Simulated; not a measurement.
# Single-point calculation of BaTiO3

BaTiO3 (5 atoms in the cell), computed with DFT PBE, scalar-relativistic, plane waves, PAW, spin-polarised.

The structure derives from a Materials Project entry. It belongs to a series of runs on one base structure; here: structure listed in a database for this formula (P4mm, No. 99). Figures and captions count atoms from 1; the log counts them from 0 in places.

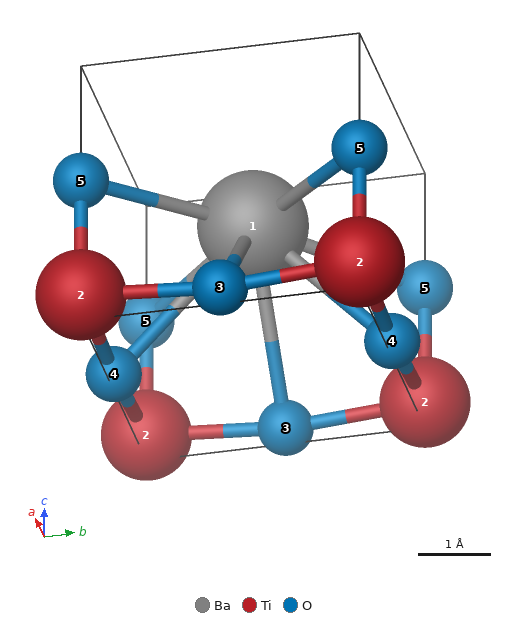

Figure 1. The structure as given in the input (ball-and-stick view of the cell of the calculation, seen at an oblique angle; atoms are numbered from 1 in the order of the input). An atom can appear more than once, as a periodic image.

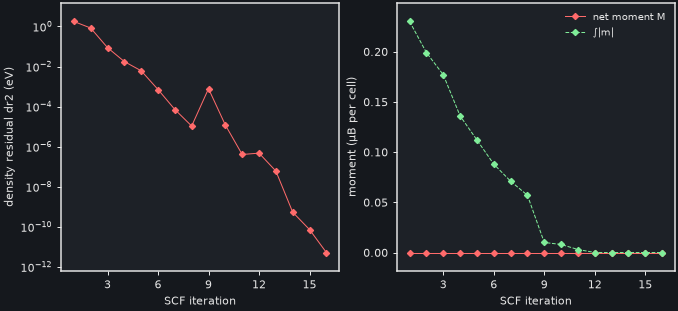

Figure 2. Convergence of the self-consistent field: density residual dr2 and magnetic moment against the SCF iteration. The residual comes down, with one marked jump up, by a factor of about 70, at step 9. The net moment stays at 0.0 μB per cell, and ∫|m| falls to zero.

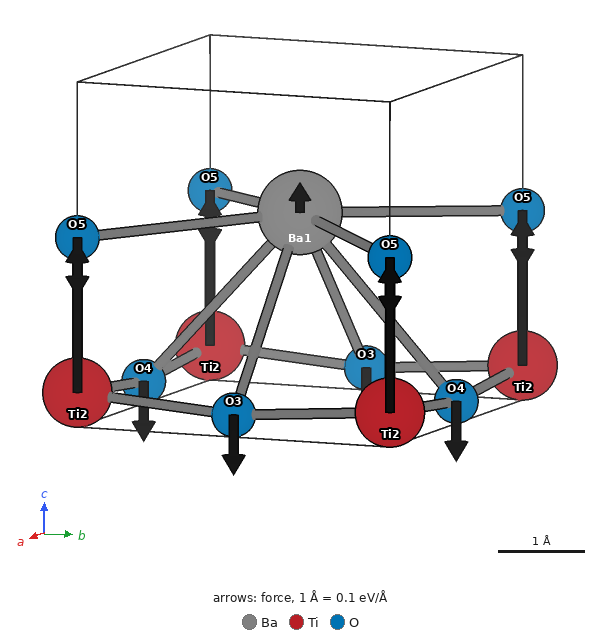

Figure 3. Forces on the atoms as black arrows (ball-and-stick view of the cell of the calculation, seen slightly off an axis; atoms are numbered from 1 in the order of the input). The largest act on Ti2 (0.18 eV/Å); all 3 O atoms (0.07 eV/Å). The geometry is not a stationary point of this energy.

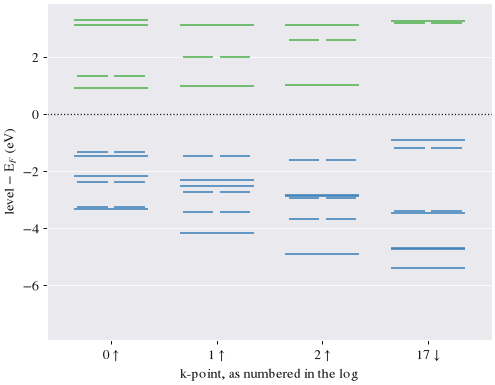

Figure 4. Kohn–Sham levels near the Fermi level (dotted) at the few k-points that the log prints; levels within 0.02 eV of each other stand side by side. Among these points the highest filled and lowest empty levels are 1.83 eV apart, which is the gap on the mesh.

The input that produced these results follows, with the program's output.

Input
```yaml
crystal:
  lattice:
    - [3.99037921, 0.0, 0.0]
    - [0.0, 3.99037921, 0.0]
    - [0.0, 0.0, 4.10265539]
  atoms:
    - { symbol: Ba, position: [0.5, 0.5, 0.58254146] }
    - { symbol: Ti, position: [0.0, 0.0, 0.1000427], spin: 1.0 }
    - { symbol: O, position: [0.0, 0.5, 0.06422054] }
    - { symbol: O, position: [0.5, 0.0, 0.06422054] }
    - { symbol: O, position: [0.0, 0.0, 0.54897175] }
basis:
  ecutwfc: 420
kpoints:
  mp_grid: { grid: [4, 4, 4] }
hamiltonian:
  xc: pbe
scf:
  occupations: { method: gaussian, width: 0.1 }
  lower_state_search: "off"
output:
  forces: true
  stress: true
  eigenvalues: true
  populations: true
magnetization:
  spin_polarized: true
```

Command:
```bash
dft run input.yaml --threads 1 --pin off --max-ram 2560MiB --backend cpu --events-out ev --progress --plain --runs-dir out
```

What the program printed
```
Engine: dft, aarch64-unknown-linux-gnu
Pseudopotentials: kind: paw
Pseudopotential: Ba, paw, valence charge 10, recommended cutoff 420 eV (normal), Ba.paw
Pseudopotential: Ti, paw, valence charge 12, recommended cutoff 420 eV (normal), Ti.paw
Pseudopotential: O, paw, valence charge 6, recommended cutoff 420 eV (normal), O.paw
Functional definition: PBE
  parameter kappa = 0.804
  parameter beta = 0.06672455060314922
  exchange = pbe_x(kappa = kappa, mu = beta*pi^2/3)
  correlation = pbe_c(beta = beta)
Crystal: 5 atoms, lattice volume = 65.327 Å³
Basis set: ecut = 420 eV, 1293 PW (Γ), exchange–correlation on 54×54×60 points (8 copies of the dense FFT grid, shifted against one another)
Bands: 26, of which v1, the nominal top of the filled ones, is band 20 counted from 1 (19 counted from 0)
Symmetry: 8 space group operations
Space group: P4mm (ITA 99), of the structure as read, at distance tolerance 4.0e-5 Å
Magnetic group: BNS 99.163 (UNI 823), of the structure as read, at distance tolerance 4.0e-5 Å
k-points: 18 of 64 (time reversal used)
Non-local potential: Ba, projectors of the file, l = 0: 3, l = 1: 2, l = 2: 2, l = 3: 2
Non-local potential: Ti, projectors of the file, l = 0: 3, l = 1: 2, l = 2: 3, l = 3: 1
Non-local potential: O, projectors of the file, l = 0: 2, l = 1: 2, l = 2: 1
PAW form: soft (Blöchl's): semilocal exchange-correlation on the pseudo side does not see the compensation charge
PAW one-centre angular grid: Ba, 194 points (default); XC on 64 Gauss nodes
PAW one-centre angular grid: Ti, 590 points (default); XC on 64 Gauss nodes
PAW one-centre angular grid: O, 110 points (default); XC on 64 Gauss nodes
Initial density: superposition of atomic densities (chi_scale 0.1, normalization cell, long waves kept (reshape's long-wave potential 0.00 eV rms))
Starting moments: Σ|m| = 1 μB on 1 of 5 sites
Initial wavefunctions: pseudopotential atomic-orbital guess
Functional: x = pbe(κ = 0.804, μ = 0.2195149727645171), c = pbe(β = 0.06672455060314922)
SCF iter   1: F=—  HF=-10159.753422 eV  |F-HF|=—  |Δ(HF+E_count)|=         —  Δρ=4.73e-2 (↑4.73e-2 ↓3.05e-2)  dr2=1.78e0  dr2_m=5.80e-1  M=0.000 μB ∫|m|=0.230 μB  β_m=0.30  ethr=3.10e-3  ⟨swp⟩=6.9  Hψ=4908  notcnv=0
preconditioner: auto → Resta (q_TF=auto, 2.514 Å⁻¹)  ε∞=5.5  [insulator: Δε(μ)=1.924 eV  Ē_g=11.859 eV  σ=0.100 eV  W_gap=1.00  n_scr=18 (ndim 8)  ℏωp=25.2 eV  f_vac=0.000  D(μ)=0.00/eV (n_scr^D=0)  ε∞_Penn≈5.5]
spin=Collinear: Resta preconditioning applied to the charge; magnetization (m = ρ↑ − ρ↓) channel mixes plain (no charge-response kernel on spin).
SCF iter   2: F=—  HF=-10159.630530 eV  |F-HF|=—  |Δ(HF+E_count)|=   1.23e-1  Δρ=3.15e-2 (↑3.15e-2 ↓2.43e-2)  dr2=8.38e-1  dr2_m=2.99e-1  M=0.000 μB ∫|m|=0.199 μB  β_m=0.30  ethr=3.10e-3  ⟨swp⟩=2.1  Hψ=1375  notcnv=0  defer=68
SCF iter   3: F=—  HF=-10159.554581 eV  |F-HF|=—  |Δ(HF+E_count)|=   7.59e-2  Δρ=1.99e-2 (↑1.37e-2 ↓1.99e-2)  dr2=8.81e-2  dr2_m=1.53e-1  M=0.000 μB ∫|m|=0.177 μB  β_m=0.30  ethr=2.10e-3  ⟨swp⟩=3.1  Hψ=1848  notcnv=0  defer=68
SCF iter   4: F=—  HF=-10159.571936 eV  |F-HF|=—  |Δ(HF+E_count)|=   1.74e-2  Δρ=1.25e-2 (↑1.25e-2 ↓1.21e-2)  dr2=1.77e-2  dr2_m=8.53e-2  M=0.000 μB ∫|m|=0.136 μB  β_m=0.30  ethr=2.20e-4  ⟨swp⟩=2.0  Hψ=1704  notcnv=0  defer=68
SCF iter   5: F=—  HF=-10159.586007 eV  |F-HF|=—  |Δ(HF+E_count)|=   1.41e-2  Δρ=9.91e-3 (↑7.83e-3 ↓9.91e-3)  dr2=6.15e-3  dr2_m=4.62e-2  M=0.000 μB ∫|m|=0.112 μB  β_m=0.30  ethr=4.43e-5  ⟨swp⟩=2.4  Hψ=1562  notcnv=0  defer=68
SCF iter   6: F=—  HF=-10159.593424 eV  |F-HF|=—  |Δ(HF+E_count)|=   7.42e-3  Δρ=6.76e-3 (↑6.76e-3 ↓6.48e-3)  dr2=7.12e-4  dr2_m=2.59e-2  M=0.000 μB ∫|m|=0.088 μB  β_m=0.30  ethr=1.54e-5  ⟨swp⟩=2.1  Hψ=1659  notcnv=0  defer=66
SCF iter   7: F=—  HF=-10159.598136 eV  |F-HF|=—  |Δ(HF+E_count)|=   4.71e-3  Δρ=5.03e-3 (↑4.80e-3 ↓5.03e-3)  dr2=7.16e-5  dr2_m=1.45e-2  M=0.000 μB ∫|m|=0.071 μB  β_m=0.30  ethr=1.78e-6  ⟨swp⟩=2.0  Hψ=1575  notcnv=0  defer=65
Mixer restart at iter 7: flushing history
spin-set hold released at iteration 7 (site moments contracting): the magnetisation degrees of freedom join the quasi-Newton model from the next iteration; the mixer history was flushed
SCF iter   8: F=—  HF=-10159.600322 eV  |F-HF|=—  |Δ(HF+E_count)|=   2.19e-3  Δρ=3.71e-3 (↑3.71e-3 ↓3.69e-3)  dr2=1.07e-5  dr2_m=8.18e-3  M=0.000 μB ∫|m|=0.057 μB  β_m=0.65  ethr=1.79e-7  ⟨swp⟩=2.1  Hψ=1435  notcnv=0  defer=65
SCF iter   9: F=—  HF=-10159.603478 eV  |F-HF|=—  |Δ(HF+E_count)|=   3.16e-3  Δρ=8.84e-4 (↑2.71e-4 ↓8.84e-4)  dr2=7.85e-4  dr2_m=8.24e-5  M=0.000 μB ∫|m|=0.010 μB  β_m=0.56  ethr=2.67e-8  ⟨swp⟩=3.1  Hψ=2191  notcnv=0  defer=64
SCF iter  10: F=—  HF=-10159.603363 eV  |F-HF|=—  |Δ(HF+E_count)|=   1.15e-4  Δρ=3.54e-4 (↑3.54e-4 ↓2.49e-4)  dr2=1.20e-5  dr2_m=5.34e-5  M=0.000 μB ∫|m|=0.008 μB  β_m=0.78  ethr=2.67e-8  ⟨swp⟩=3.1  Hψ=1944  notcnv=0  defer=63
SCF iter  11: F=—  HF=-10159.602746 eV  |F-HF|=—  |Δ(HF+E_count)|=   6.17e-4  Δρ=9.92e-5 (↑7.94e-5 ↓9.92e-5)  dr2=4.06e-7  dr2_m=4.64e-6  M=0.000 μB ∫|m|=0.003 μB  β_m=0.89  ethr=2.67e-8  ⟨swp⟩=2.1  Hψ=1603  notcnv=0  defer=63
SCF iter  12: F=—  HF=-10159.602749 eV  |F-HF|=—  |Δ(HF+E_count)|=   3.12e-6  Δρ=1.93e-5 (↑1.93e-5 ↓1.46e-5)  dr2=4.75e-7  dr2_m=4.29e-8  M=0.000 μB ∫|m|=0.000 μB  β_m=0.77  ethr=2.50e-10  ⟨swp⟩=11.4  Hψ=5688  notcnv=0
iter 13 did not close the SCF: its close was put off for a magnetic moment that had not settled (scf_convergence_deferred on its scf_iter line)
SCF iter  13: F=-10159.602749 eV  HF=-10159.602749 eV  |F-HF|=5.05e-8  |Δ(HF+E_count)|=   7.50e-8  Δρ=6.11e-6 (↑5.66e-6 ↓6.11e-6)  dr2=6.05e-8  dr2_m=4.19e-9  M=0.000 μB ∫|m|=0.000 μB  β_m=0.68  ethr=2.50e-10  ⟨swp⟩=3.7  Hψ=3795  notcnv=0
iter 14 did not close the SCF: its close was put off for a magnetic moment that had not settled (scf_convergence_deferred on its scf_iter line)
SCF iter  14: F=-10159.602749 eV  HF=-10159.602749 eV  |F-HF|=9.33e-10  |Δ(HF+E_count)|=   7.62e-9  Δρ=1.59e-6 (↑1.00e-6 ↓1.59e-6)  dr2=5.34e-10  dr2_m=8.80e-10  M=0.000 μB ∫|m|=0.000 μB  β_m=0.75  ethr=1.51e-10  ⟨swp⟩=2.0  Hψ=2769  notcnv=0
iter 15 did not close the SCF: its close was put off for a magnetic moment that had not settled (scf_convergence_deferred on its scf_iter line)
SCF iter  15: F=-10159.602749 eV  HF=-10159.602749 eV  |F-HF|=4.55e-11  |Δ(HF+E_count)|=   1.29e-9  Δρ=3.47e-7 (↑3.47e-7 ↓3.29e-7)  dr2=7.23e-11  dr2_m=5.03e-11  M=0.000 μB ∫|m|=0.000 μB  β_m=0.85  ethr=1.34e-12  ⟨swp⟩=1.0  Hψ=2584  notcnv=0
SCF iter  16: F=-10159.602749 eV  HF=-10159.602749 eV  |F-HF|=1.82e-12  |Δ(HF+E_count)|=  8.73e-11  Δρ=5.38e-8 (↑5.38e-8 ↓4.11e-8)  dr2=5.18e-12  dr2_m=6.20e-13  M=0.000 μB ∫|m|=0.000 μB  ethr=1.00e-12  ⟨swp⟩=1.0  Hψ=2242  notcnv=0
WARN: the starting moments were not kept: the SCF closed with an absolute magnetisation of 7.5e-7 μB, where they sum to 1 μB in size (1 site). That is at most 0.1 of that sum. Measured as dr2_m measures the in/out step, that magnetisation stands 1.2e-13 eV from none, at or under the dr2_threshold of 1.0e-7 eV: it is no larger than a step whose dr2_m would equal this threshold. The system may hold no moment; this SCF shows only that its start led to no more than that. To try another start: raise the starting moments (crystal.atoms[].spin, magnetization.per_species, magnetization.initial_magnetization, or on a non-collinear deck that types none of these the spinor_matrix: blocks that start its atoms; where the total moment is fixed, keep their sum and leave initial_magnetization as it is; typed ones take the place of any that the run laid by itself, positive ones on a crystal's lanthanoids without a Hubbard term where scf.initial_density.shell_occupations: [] is typed) or, if the notice of its spin-set hold's release reads "site moments contracting" or "site moments show no strong build", lengthen the hold (scf.mixing.spin_hold: { on: { confirm: 4 } }). Each may lead to a state that holds a moment. A second SCF, from the converged charge density, with the starting moments and any scf.initial_density.shell_occupations laid on it anew, would have followed, and was not run: the deck does not ask for one (magnetization.retry_lost_moments is false, the default). To let it run, set magnetization.retry_lost_moments: true and run the deck again, where that key's refused combinations let it; where memory then withholds it, that run's warning says so.
SCF 1 converged in 16 iterations: F = -10159.602749 eV  dr2 = 5.18e-12
  greatest PAW one-centre occupation: 0.999 electrons in one spin orbital (limit 2), on the Ti atom at site 1 (counted from 0), in its partial waves of l = 0
SCF converged after 16 iterations
Magnetization: 0.0000 μB (20.0000 up, 20.0000 down)
Absolute magnetization: 0.0000 μB (∫|ρ↑−ρ↓|, with the PAW one-centre terms)
Spin contamination: 0.0000 ħ² per cell (⟨S²⟩ above its minimum at these occupations)
Per-site moments (μB) at R_I (Å): [(6.268531504728412e-9, 1.1583836460937378), (-1.5069800705540042e-7, 0.7597429895179076), (1.264862459752594e-7, 0.8252454585835495), (1.2648624596449082e-7, 0.8252454585835495), (7.304963987112563e-9, 0.7597429895179076)]
Free energy (F): -10159.602749 eV
Harris-Foulkes:  -10159.602749 eV  (|F-HF|=1.82e-12)
Internal energy: -10159.602749 eV  (E = F + TS)
E sigma→0 (E₀):  -10159.602749 eV
Fermi energy:    11.093634 eV
--- Per-component energies (eV) ---
  E_band       = -150.045043
  E_kinetic    = 969.588004
  E_local      = -2136.114320  (includes V_loc(G=0)·N_el)
  E_nonlocal   = 203.665864
  E_hartree    = 833.881569
  E_xc         = -491.263854
  E_vxc        = -545.843550  (∫ρ·V_xc dr)
  E_paw        = -6744.619691  (= ΣΔE_a)
  E_vpaw       = -309.111591  (= ΣTr[D̂ρ^β])
  E_aug_tail   = 0.007448  (compensation charges beyond the density's cutoff)
  E_ewald      = -2794.747770
  E_smearing   = -0.000000  (= −TS)
  E_closure    = 0.000000  (closes the sum)
  Σ components = -10159.602749   (vs F -10159.602749, Δ=0.00e0)
--- Forces (eV/Å), atoms counted from 1 ---
  atom   1  Ba    -0.00000000     0.00000000     0.03665791
  atom   2  Ti     0.00000000     0.00000000     0.17981032
  atom   3  O     -0.00000000     0.00000000    -0.07266219
  atom   4  O     -0.00000000     0.00000000    -0.07266219
  atom   5  O      0.00000000     0.00000000    -0.07115688
  max |Σ_I F_I| component: 1.30e-5 eV/Å
--- Stress (GPa, compression-positive) ---
        1.379953       0.000000      -0.000000
        0.000000       1.379953       0.000000
       -0.000000       0.000000       1.549702
  P = ⅓ Tr σ = 1.4365 GPa (14.365 kbar)
--- Band table (eV; the first three rows and the last of 36) ---
  k-point 0 ↑: bands = ["-46.3587", "-22.6582", "-22.5768", "-22.5768", "-14.6756", "-6.7516", "-6.1371", "-6.0362", "0.1111", "0.1582", "0.1582", "7.7502", "7.8201", "7.8201", "8.7007", "8.7007", "8.9301", "9.6042", "9.7512", "9.7512", "12.0110", "12.4217", "12.4217", "14.2242", "14.3709", "15.0126"]
  k-point 1 ↑: bands = ["-46.3585", "-22.6775", "-22.5761", "-22.5761", "-14.6281", "-6.8035", "-6.0907", "-6.0231", "0.2229", "0.2229", "0.3365", "6.9337", "7.6455", "7.6455", "8.3442", "8.3442", "8.5647", "8.7959", "9.6152", "9.6152", "12.0660", "13.0808", "13.0808", "14.2210", "15.3992", "15.9066"]
  k-point 2 ↑: bands = ["-46.3582", "-22.6968", "-22.5753", "-22.5753", "-14.5796", "-6.9309", "-6.0100", "-5.9490", "0.2903", "0.2903", "0.5597", "6.1832", "7.4047", "7.4047", "8.1427", "8.1427", "8.2099", "8.2541", "9.4820", "9.4820", "12.1231", "13.6873", "13.6873", "14.2210", "16.1482", "16.8895"]
  k-point 17 ↓: bands = ["-46.3564", "-22.6906", "-22.6245", "-22.6245", "-14.4315", "-6.0159", "-5.8144", "-5.8144", "-0.5740", "-0.5740", "-0.4465", "5.7128", "6.3674", "6.4021", "7.6359", "7.6936", "7.6936", "9.9065", "9.9065", "10.1760", "14.2902", "14.2902", "14.3464", "16.5267", "16.7944", "16.7944"]
--- Löwdin populations: 5 sites ---
  site symbol       q [e]    m [muB]
     0     Ba      8.2285     0.0000
     1     Ti     10.7963    -0.0000
     2      O      6.8834     0.0000
     3      O      6.8834     0.0000
     4      O      6.8537     0.0000
  spilling = 0.008870 (of n_electrons = 40.000000)
```

Key numbers

- outcome: converged
- space group (tolerance 0.01 Å): P4mm (99)
- electrons treated: 40
- free energy: −10159.6027 eV
- Fermi energy: 11.094 eV
- gap on the k-point mesh: 1.83 eV
- net moment of the cell: 0.00 μB
- integrated absolute moment: 0.00 μB
- pressure: 1.44 GPa
- largest force (length of the vector): 0.180 eV/Å
- hardware: 1 thread of Arm Neoverse V1, 24 GiB of memory available, shared host
- wall time: 15 s
- peak memory: 0.33 GiB

Warnings of the run: some starting moments were not kept.
